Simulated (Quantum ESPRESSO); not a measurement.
# WSe₂: electron bands

Three layers of WSe₂; a = 3.290 Å in the plane. The plot shows bands taken from a PBE calculation by Quantum ESPRESSO (a plane-wave cutoff of 544 eV and 12 × 12 × 1 k-points). Dots are the computed points. Zero is the top of the valence band.

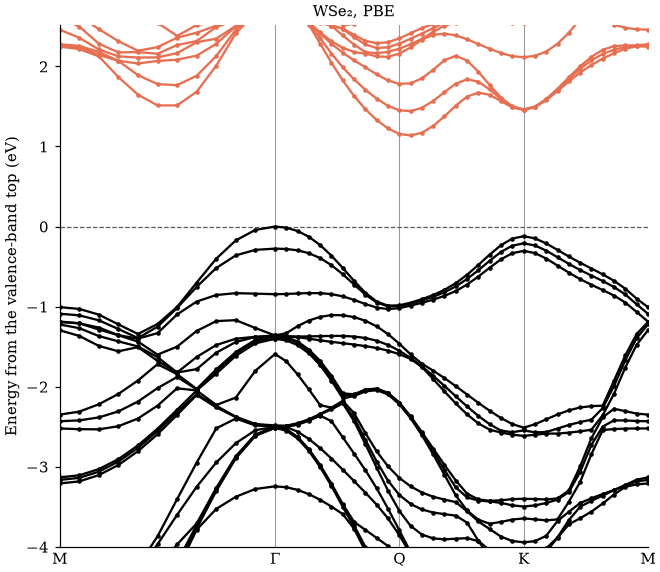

On the lines shown, the highest filled state is at Γ, the lowest empty one between Q and K (about 9 % of the way from Q). The gap between them is 1.14 eV and indirect; the smallest vertical gap is 1.58 eV, at K. Gaps from PBE tend to fall short of measured ones, often by a third or more. Spin–orbit coupling is left out.

| point | highest filled (eV) | lowest empty (eV) | difference (eV) |
| --- | --- | --- | --- |
| M | −1.01 | 2.25 | 3.25 |
| Γ | 0.00 | 2.73 | 2.73 |
| Q | −0.98 | 1.16 | 2.14 |
| K | −0.12 | 1.46 | 1.58 |

Some of these levels lie outside the frame of the plot.

Wall times in the study that this comes from, which may hold more runs than are used here (Quantum ESPRESSO's pw.x, PBE+D3(BJ), WSe2, 9 atoms, cutoff 544.2 eV), all on 4 MPI ranks of Arm Neoverse V2, shared host:

| run | k-mesh | wall time |
| --- | --- | --- |
| SCF | 12×12×1 | 97 s |
| bands at fixed density | – | 2.8 min |

Each time is that of one step. Some steps read the files of earlier runs, which need not all be listed here.

[This study's Quantum ESPRESSO runs used version 7.5.]
